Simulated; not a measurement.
# Single-point calculation, with input and output: Co

- system: Co (P6₃/mmc, 8 atoms in the cell)
- method: DFT PBE, scalar-relativistic, plane waves, PAW, spin-polarised

The structure derives from an entry of the Crystallography Open Database. It belongs to a series of runs on one base structure; here: the host in the larger cell, on the changed cell's mesh. Figures and captions count atoms from 1; the log counts them from 0 in places.

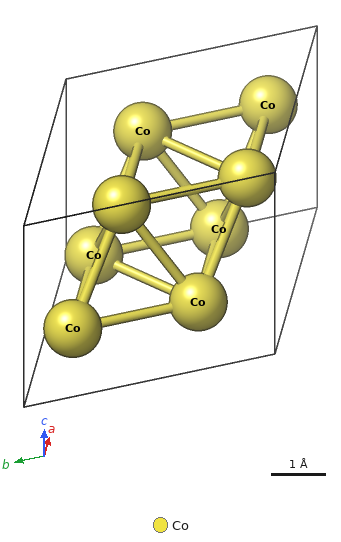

The input geometry (ball-and-stick view of the cell of the calculation, seen at an oblique angle).

Input file:
```yaml
crystal:
  lattice:
    - [4.9845489014, 0.0, 0.0]
    - [-2.4922744507, 4.3167459751, 0.0]
    - [0.0, 0.0, 4.0336830924]
  atoms:
    - { symbol: Co, position: [0.1666666667, 0.3333333333, 0.25], spin: 1.84 }
    - { symbol: Co, position: [0.1666666667, 0.8333333333, 0.25], spin: 1.84 }
    - { symbol: Co, position: [0.6666666667, 0.3333333333, 0.25], spin: 1.84 }
    - { symbol: Co, position: [0.6666666667, 0.8333333333, 0.25], spin: 1.84 }
    - { symbol: Co, position: [0.3333333333, 0.1666666667, 0.75], spin: 1.84 }
    - { symbol: Co, position: [0.3333333333, 0.6666666667, 0.75], spin: 1.84 }
    - { symbol: Co, position: [0.8333333333, 0.1666666667, 0.75], spin: 1.84 }
    - { symbol: Co, position: [0.8333333333, 0.6666666667, 0.75], spin: 1.84 }
basis:
  ecutwfc: 420
kpoints:
  mp_grid: { grid: [6, 6, 8] }
hamiltonian:
  xc: pbe
scf:
  occupations: { method: gaussian, width: 0.1 }
output:
  forces: true
  stress: true
  eigenvalues: true
  populations: true
magnetization:
  spin_polarized: true
```

Run on 2 threads of Arm Neoverse V2, 24 GiB of memory available, shared host.

Launched with:
```bash
dft run input.yaml --threads 2 --pin off --max-ram 5120MiB --backend cpu --events-out ev --progress --plain --runs-dir out
```

Log:
```
Engine: dft, aarch64-unknown-linux-gnu
Pseudopotentials: kind: paw
Pseudopotential: Co, paw, valence charge 17, recommended cutoff 420 eV (normal), Co.paw
Functional definition: PBE
  parameter kappa = 0.804
  parameter beta = 0.06672455060314922
  exchange = pbe_x(kappa = kappa, mu = beta*pi^2/3)
  correlation = pbe_c(beta = beta)
Crystal: 8 atoms, lattice volume = 86.793 Å³
Basis set: ecut = 420 eV, 1687 PW (Γ), exchange–correlation on 72×72×54 points (8 copies of the dense FFT grid, shifted against one another)
Bands: 91, of which v1, the nominal top of the filled ones, is band 68 counted from 1 (67 counted from 0)
Symmetry: 96 space group operations
Space group: P63/mmc (ITA 194), of the structure as read, at distance tolerance 4.4e-5 Å
Magnetic group: BNS 194.263 (UNI 1493), of the structure as read, at distance tolerance 4.4e-5 Å
k-points: 35 of 288
Non-local potential: Co, projectors of the file, l = 0: 3, l = 1: 2, l = 2: 3, l = 3: 1
PAW form: soft (Blöchl's): semilocal exchange-correlation on the pseudo side does not see the compensation charge
PAW one-centre angular grid: Co, 590 points (default); XC on 64 Gauss nodes
Initial density: superposition of atomic densities (chi_scale 0.1, normalization cell)
Starting moments: Σ|m| = 14.72 μB on 8 of 8 sites
Initial wavefunctions: pseudopotential atomic-orbital guess
Functional: x = pbe(κ = 0.804, μ = 0.2195149727645171), c = pbe(β = 0.06672455060314922)
SCF iter   1: F=—  HF=-41006.689917 eV  |F-HF|=—  |Δ(HF+E_count)|=         —  Δρ=9.69e-2 (↑3.87e-2 ↓9.69e-2)  dr2=9.16e0  dr2_m=7.15e-1  M=13.741 μB ∫|m|=14.319 μB  β_m=0.30  ethr=3.10e-3  ⟨swp⟩=5.0  Hψ=19489  notcnv=0  defer=192
Mixer restart at iter 1: flushing history
preconditioner: auto → Kerker (q_TF=auto, 2.940 Å⁻¹)  [metal: Δε(μ)=0.000 eV  Ē_g=8.501 eV  σ=0.100 eV  W_gap=0.00  n_scr=32 (ndim 8)  ℏωp=33.8 eV  f_vac=0.000  D(μ)=7.60/eV (n_scr^D=82)]
spin=Collinear: Kerker preconditioning applied to the charge; magnetization (m = ρ↑ − ρ↓) channel mixes plain (no charge-response kernel on spin).
SCF iter   2: F=—  HF=-41003.911260 eV  |F-HF|=—  |Δ(HF+E_count)|=    2.78e0  Δρ=4.27e-2 (↑1.79e-2 ↓4.27e-2)  dr2=6.27e-1  dr2_m=6.67e-1  M=13.874 μB ∫|m|=14.636 μB  β_m=0.37  ethr=3.10e-3  ⟨swp⟩=2.2  Hψ=10007  notcnv=0  defer=733
SCF iter   3: F=—  HF=-41006.343829 eV  |F-HF|=—  |Δ(HF+E_count)|=    2.43e0  Δρ=2.21e-2 (↑2.21e-2 ↓1.11e-2)  dr2=6.00e-2  dr2_m=1.97e-1  M=13.649 μB ∫|m|=14.628 μB  β_m=0.57  ethr=4.61e-4  ⟨swp⟩=2.1  Hψ=7949  notcnv=0  defer=734
SCF iter   4: F=—  HF=-41008.630585 eV  |F-HF|=—  |Δ(HF+E_count)|=    2.29e0  Δρ=1.70e-2 (↑1.70e-2 ↓7.86e-3)  dr2=2.89e-1  dr2_m=1.96e-2  M=13.410 μB ∫|m|=14.546 μB  β_m=0.78  ethr=4.41e-5  ⟨swp⟩=2.0  Hψ=12170  notcnv=0  defer=742
SCF iter   5: F=—  HF=-41009.202356 eV  |F-HF|=—  |Δ(HF+E_count)|=   5.72e-1  Δρ=2.85e-3 (↑2.85e-3 ↓2.18e-3)  dr2=1.69e-2  dr2_m=4.52e-4  M=13.183 μB ∫|m|=14.416 μB  β_m=0.89  ethr=4.41e-5  ⟨swp⟩=2.0  Hψ=12418  notcnv=0  defer=742
SCF iter   6: F=—  HF=-41009.213310 eV  |F-HF|=—  |Δ(HF+E_count)|=   1.10e-2  Δρ=1.42e-3 (↑1.42e-3 ↓9.76e-4)  dr2=3.84e-3  dr2_m=6.54e-5  M=13.147 μB ∫|m|=14.415 μB  β_m=0.95  ethr=1.24e-5  ⟨swp⟩=2.2  Hψ=8902  notcnv=0  defer=742
SCF iter   7: F=—  HF=-41009.214889 eV  |F-HF|=—  |Δ(HF+E_count)|=   1.58e-3  Δρ=2.49e-4 (↑1.40e-4 ↓2.49e-4)  dr2=6.66e-5  dr2_m=5.90e-6  M=13.123 μB ∫|m|=14.409 μB  β_m=0.97  ethr=2.82e-6  ⟨swp⟩=2.0  Hψ=8785  notcnv=0  defer=742
SCF iter   8: F=—  HF=-41009.214929 eV  |F-HF|=—  |Δ(HF+E_count)|=   4.01e-5  Δρ=5.94e-5 (↑4.58e-5 ↓5.94e-5)  dr2=4.51e-6  dr2_m=1.18e-7  M=13.126 μB ∫|m|=14.410 μB  β_m=0.99  ethr=4.90e-8  ⟨swp⟩=2.0  Hψ=8813  notcnv=0  defer=742
SCF iter   9: F=—  HF=-41009.214929 eV  |F-HF|=—  |Δ(HF+E_count)|=   3.00e-7  Δρ=9.61e-6 (↑4.60e-6 ↓9.61e-6)  dr2=4.84e-8  dr2_m=2.96e-8  M=13.126 μB ∫|m|=14.410 μB  β_m=0.99  ethr=3.31e-9  ⟨swp⟩=2.0  Hψ=8521  notcnv=0  defer=742
SCF iter  10: F=—  HF=-41009.214929 eV  |F-HF|=—  |Δ(HF+E_count)|=   4.74e-8  Δρ=1.21e-5 (↑9.15e-6 ↓1.21e-5)  dr2=2.16e-7  dr2_m=2.44e-9  M=13.126 μB ∫|m|=14.410 μB  β_m=0.99  ethr=3.56e-11  ⟨swp⟩=2.0  Hψ=11111  notcnv=0  defer=742
SCF iter  11: F=-41009.214929 eV  HF=-41009.214929 eV  |F-HF|=1.41e-8  |Δ(HF+E_count)|=   3.83e-8  Δρ=3.43e-6 (↑1.97e-6 ↓3.43e-6)  dr2=1.48e-8  dr2_m=5.22e-10  M=13.126 μB ∫|m|=14.410 μB  ethr=3.56e-11  ⟨swp⟩=6.8  Hψ=27064  notcnv=0
SCF 1 converged in 11 iterations: F = -41009.214929 eV  dr2 = 1.48e-8
  greatest PAW one-centre occupation: 1.001 electrons in one spin orbital (limit 2), on the Co atom at site 7 (counted from 0), in its partial waves of l = 1
```

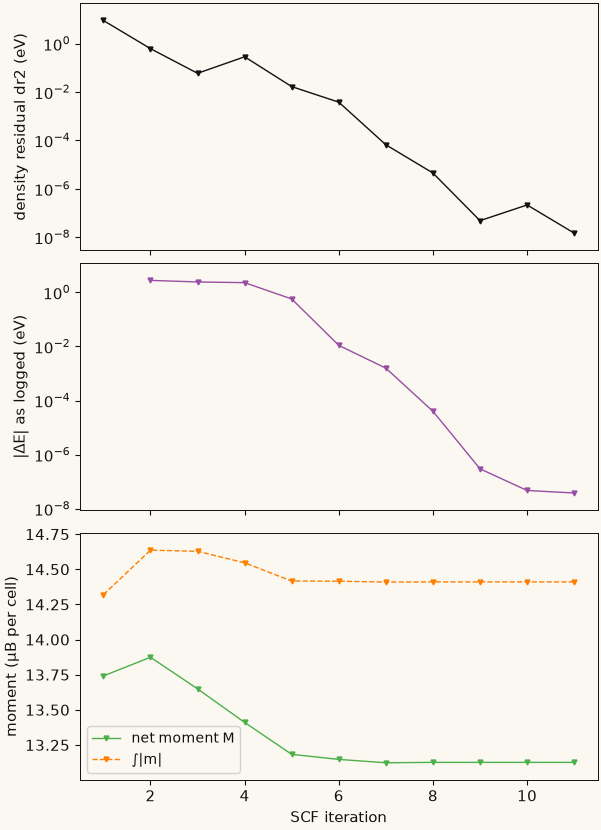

Convergence of the self-consistent field: density residual dr2, size of the energy change and magnetic moment against the SCF iteration. The residual falls unevenly and jumps up by a factor of two or more 2 times on the way down. The net moment goes from 13.7 to 13.1 μB per cell.

```
SCF converged after 11 iterations
Magnetization: 13.1263 μB (74.5632 up, 61.4368 down)
Absolute magnetization: 14.4136 μB (∫|ρ↑−ρ↓|, with the PAW one-centre terms)
Spin contamination: 0.2259 ħ² per cell (⟨S²⟩ above its minimum at these occupations)
Per-site moments (μB) at R_I (Å): [(1.714841611846609, 1.0219788135397894), (1.714841611846609, 1.0219788135397894), (1.714841611846609, 1.0219788135397894), (1.714841611846609, 1.0219788135397894), (1.7148416118466092, 1.0219788135397894), (1.7148416118466094, 1.0219788135397894), (1.7148416118466092, 1.0219788135397894), (1.7148416118466092, 1.0219788135397894)]
Free energy (F): -41009.214929 eV
Harris-Foulkes:  -41009.214929 eV  (|F-HF|=1.41e-8)
Internal energy: -41009.180876 eV  (E = F + TS)
E sigma→0 (E₀):  -41009.197903 eV
Entropy (-TS):   -0.034053 eV (-4.257 meV/atom)
Fermi energy:    18.671299 eV
--- Per-component energies (eV) ---
  E_band       = -1952.447657
  E_kinetic    = 3628.772248
  E_local      = -22656.573041  (includes V_loc(G=0)·N_el)
  E_nonlocal   = 3632.322301
  E_hartree    = 9495.847598
  E_xc         = -1272.183789
  E_vxc        = -1641.683502  (∫ρ·V_xc dr)
  E_paw        = -12120.654256  (= ΣΔE_a)
  E_vpaw       = -3907.005413  (= ΣTr[D̂ρ^β])
  E_aug_tail   = 0.000644  (compensation charges beyond the density's cutoff)
  E_ewald      = -21716.712581
  E_smearing   = -0.034053  (= −TS)
  E_closure    = 0.000000  (closes the sum)
  Σ components = -41009.214929   (vs F -41009.214929, Δ=0.00e0)
--- Forces (eV/Å), atoms counted from 1 ---
  atom   1  Co     0.00000000     0.00000000     0.00000000
  atom   2  Co    -0.00000000     0.00000000     0.00000000
  atom   3  Co     0.00000000     0.00000000     0.00000000
  atom   4  Co     0.00000000     0.00000000    -0.00000000
  atom   5  Co     0.00000000    -0.00000000     0.00000000
  atom   6  Co     0.00000000    -0.00000000    -0.00000000
  atom   7  Co     0.00000000    -0.00000000    -0.00000000
  atom   8  Co     0.00000000    -0.00000000    -0.00000000
  max |Σ_I F_I| component: 1.62e-17 eV/Å
--- Stress (GPa, compression-positive) ---
        0.952910      -0.000000       0.000000
       -0.000000       0.952910       0.000000
        0.000000       0.000000       0.067310
  P = ⅓ Tr σ = 0.6577 GPa (6.577 kbar)
--- Band table (eV; the first three rows and the last of 70) ---
  k-point 0 ↑: bands = ["-77.3976", "-77.3436", "-77.3436", "-77.3436", "-77.3407", "-77.3250", "-77.3250", "-77.3250", "-40.7938", "-40.7512", "-40.7512", "-40.7512", "-40.7003", "-40.7003", "-40.7003", "-40.6516", "-40.6516", "-40.6516", "-40.5855", "-40.5855", "-40.5855", "-40.5446", "-40.5446", "-40.5446", "-40.5131", "-40.5131", "-40.5084", "-40.5084", "-40.5084", "-40.4653", "-40.4653", "-40.4648", "9.6672", "13.4944", "13.8889", "13.8889", "13.8889", "13.8936", "13.8936", "13.8936", "14.1845", "14.1845", "14.1845", "15.9122", "15.9122", "15.9122", "16.0465", "16.0714", "16.0714", "16.1160", "16.1160", "16.1160", "16.1392", "16.1392", "16.1392", "16.3857", "16.3857", "16.4766", "16.4766", "16.4766", "16.7387", "16.7387", "17.8475", "17.8475", "17.9826", "17.9826", "17.9826", "18.0727", "18.0727", "18.0727", "18.1332", "18.1332", "18.1332", "18.5052", "19.9488", "19.9488", "19.9488", "21.9488", "21.9488", "21.9488", "24.9681", "28.2661", "28.2661", "28.2661", "28.9015", "28.9015", "28.9015", "31.3206", "31.3206", "31.3206", "32.5158"]
  k-point 1 ↑: bands = ["-77.3955", "-77.3429", "-77.3429", "-77.3429", "-77.3429", "-77.3257", "-77.3257", "-77.3257", "-40.7815", "-40.7597", "-40.7597", "-40.7597", "-40.7096", "-40.7096", "-40.7096", "-40.6370", "-40.6370", "-40.6370", "-40.5826", "-40.5826", "-40.5826", "-40.5413", "-40.5413", "-40.5413", "-40.5113", "-40.5113", "-40.5113", "-40.5113", "-40.5113", "-40.4775", "-40.4672", "-40.4672", "9.8249", "13.4598", "13.6893", "13.6893", "13.6893", "13.9202", "13.9202", "13.9202", "14.4934", "14.4934", "14.4934", "15.4302", "15.4302", "15.4302", "15.9798", "15.9798", "15.9798", "16.0056", "16.0295", "16.0295", "16.3426", "16.3426", "16.4772", "16.4772", "16.4772", "16.8367", "16.8367", "16.9343", "16.9343", "16.9343", "17.8390", "17.8390", "17.8991", "17.9240", "17.9240", "17.9240", "18.0362", "18.0362", "18.0362", "18.1288", "18.1288", "18.1288", "19.8318", "19.8318", "19.8318", "21.8547", "21.8547", "21.8547", "25.8857", "27.6934", "27.6934", "27.6934", "28.0511", "28.0511", "28.0511", "32.4562", "32.4562", "32.4562", "33.4038"]
  k-point 2 ↑: bands = ["-77.3893", "-77.3490", "-77.3408", "-77.3408", "-77.3408", "-77.3277", "-77.3277", "-77.3277", "-40.7729", "-40.7729", "-40.7729", "-40.7463", "-40.7313", "-40.7313", "-40.7313", "-40.6066", "-40.6066", "-40.6066", "-40.5742", "-40.5742", "-40.5742", "-40.5366", "-40.5366", "-40.5366", "-40.5197", "-40.5197", "-40.5197", "-40.5136", "-40.5061", "-40.5061", "-40.4723", "-40.4723", "10.2872", "13.2812", "13.5300", "13.5300", "13.5300", "13.9639", "13.9639", "13.9639", "14.8747", "14.8747", "14.8747", "14.9303", "14.9303", "14.9303", "15.8980", "15.9681", "15.9681", "16.1766", "16.1766", "16.1766", "16.2346", "16.2346", "16.5705", "16.5705", "16.5705", "16.7854", "17.0574", "17.0574", "17.6654", "17.6654", "17.6654", "17.7425", "17.7425", "17.7425", "17.7990", "17.7990", "18.0351", "18.0351", "18.0351", "18.1161", "18.1161", "18.1161", "19.5388", "19.5388", "19.5388", "21.5451", "21.5451", "21.5451", "26.7589", "26.7589", "26.7589", "26.9020", "26.9020", "26.9020", "27.9987", "34.3103", "34.3103", "34.3103", "34.4771"]
  k-point 34 ↓: bands = ["-75.2505", "-75.2505", "-75.2505", "-75.2505", "-75.2505", "-75.2505", "-75.2320", "-75.2320", "-38.6896", "-38.6896", "-38.6518", "-38.6518", "-38.6518", "-38.6518", "-38.6518", "-38.6518", "-38.6149", "-38.6149", "-38.5111", "-38.5111", "-38.5111", "-38.5111", "-38.5111", "-38.5111", "-38.4734", "-38.4734", "-38.4734", "-38.4734", "-38.4734", "-38.4734", "-38.4731", "-38.4731", "14.0630", "14.0630", "14.0630", "14.0630", "14.0630", "14.0630", "16.0840", "16.0840", "16.1579", "16.1579", "16.6293", "16.6293", "16.6293", "16.6293", "16.6293", "16.6293", "16.9380", "16.9380", "17.2468", "17.2468", "17.2468", "17.2468", "17.2468", "17.2468", "18.4551", "18.4551", "18.4551", "18.4551", "18.4551", "18.4551", "18.5305", "18.5305", "19.6978", "19.6978", "19.6978", "19.6978", "19.6978", "19.6978", "19.8073", "19.8073", "20.1127", "20.1127", "20.1127", "20.1127", "20.1127", "20.1127", "24.9859", "24.9859", "26.6828", "26.6828", "28.8473", "28.8473", "33.6918", "33.6918", "33.6918", "33.6918", "33.6918", "33.6918", "34.4721"]
--- Löwdin populations: 8 sites ---
  site symbol       q [e]    m [muB]
     0     Co     16.7792     1.7055
     1     Co     16.7792     1.7055
     2     Co     16.7792     1.7055
     3     Co     16.7792     1.7055
     4     Co     16.7792     1.7055
     5     Co     16.7792     1.7055
     6     Co     16.7792     1.7055
     7     Co     16.7792     1.7055
  spilling = 0.012991 (of n_electrons = 136.000000)
```

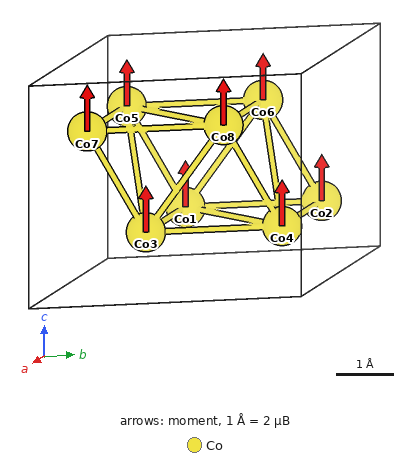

Magnetic moments of the sites as red arrows (ball-and-stick view of the cell of the calculation, seen slightly off an axis; atoms are numbered from 1 in the order of the input); small moments hardly show. The run is collinear, so the axis drawn is arbitrary. Site moments: all 8 Co atoms (1.71 μB). They are counted near the atoms and needn't add up to the moment of the cell.

Results in brief:

```csv
quantity,value
outcome,converged
space group (tolerance 0.01 Å),P6₃/mmc (194)
electrons treated,136
free energy,−41009.2149 eV
Fermi energy,18.671 eV
gap on the k-point mesh,none (metallic)
net moment of the cell,13.13 μB
integrated absolute moment,14.41 μB
pressure,0.66 GPa
largest force (length of the vector),under 0.001 eV/Å
wall time,36 s (CPU time 71 s)
peak memory,0.69 GiB
```
